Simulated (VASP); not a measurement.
# Band structure of TiNCl

TiNCl (space group Pmmn, No. 59); a = 3.265 Å, b = 3.935 Å and c = 8.039 Å. The plot shows bands computed with r²SCAN in VASP (7 × 6 × 3 k-points). Zero is the top of the valence band.

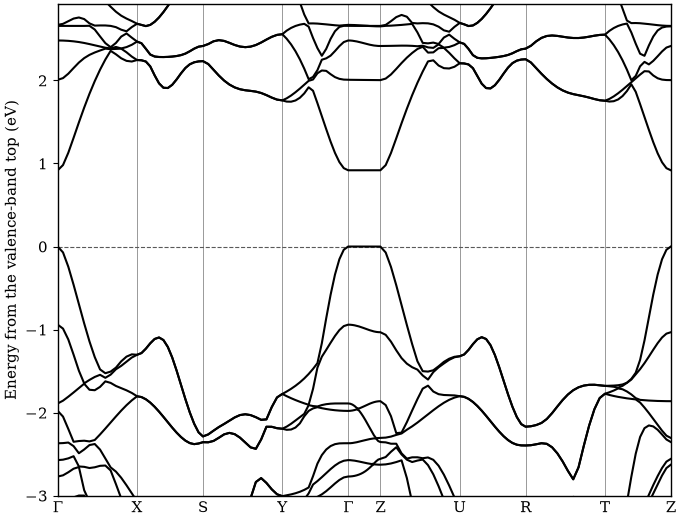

Both band edges lie at Γ and Z on this path. The smallest gap on the path, 0.92 eV, is a vertical one to within 0.01 eV.

Measured cost: 13 min on 4 MPI ranks of AMD EPYC 7R43 (Zen 3), shared host (VASP, SCF and bands, r2SCAN, TiNCl, 6 atoms, k-mesh 7×6×3, cutoff 520 eV).
